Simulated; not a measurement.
# Si: what the fields show

```xyz
4
Lattice="3.8313 0.0000 0.0000 -1.9157 3.3180 0.0000 0.0000 0.0000 6.3326" Properties=species:S:1:pos:R:3 pbc="T T T"
Si    0.0000    2.2120    0.3990
Si    1.9157    1.1060    3.5653
Si    0.0000    2.2120    2.7673
Si    1.9157    1.1060    5.9336
```

Space group P6₃/mmc; a structure from a database of computed crystals, not necessarily the ambient phase.

All numbers below come from an electronic-structure code, DFT PBE, plane waves, PAW.

In a PAW calculation such maps are meaningful between the atoms, not at the nuclei.

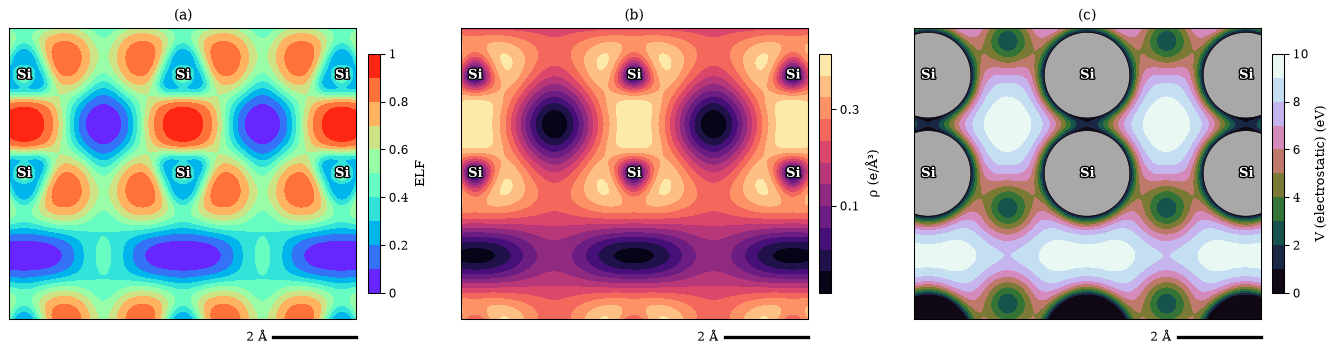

Figure 1. (a) ELF; (b) valence charge density (pseudo); (c) electrostatic potential energy of an electron on the (100) plane of the conventional cell. Grey discs cover the atomic cores in the potential map.

> Read the bonding off the picture.

The plane passes through Si nuclei. Si–Si (2.37 Å): ρ at the midpoint is about 0.56 e/Å³; the ELF peaks at about 0.95 between the atoms; localised, covalent bonding. Between the atoms the lowest density in this plane is 0.04 e/Å³. Outside the cores the potential energy rises away from the atoms and is highest about 2.2 Å from the nearest atoms; its zero is arbitrary.

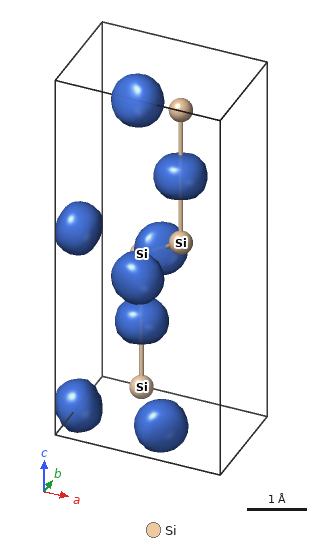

Figure 2. Isosurface of the electron localisation function at 0.9 (blue), seen slightly off an axis. Only the valence region is drawn (cores and ρ < 0.01 e/Å³ removed). Sticks mark near contacts.

> What do the ELF domains correspond to?

The ELF exceeds this value in eight regions between bonded Si–Si atoms (shared pairs), counted in one cell of 4 atoms. Any copies at cell faces, edges or corners count once.


Si–Si (2.35 Å): the ELF peaks at about 0.95 between the atoms, as expected for localised, covalent bonding.

Cost: the run behind this (4 atoms in its input) took 2.5 s on one thread (processor not recorded). The program was a development build.
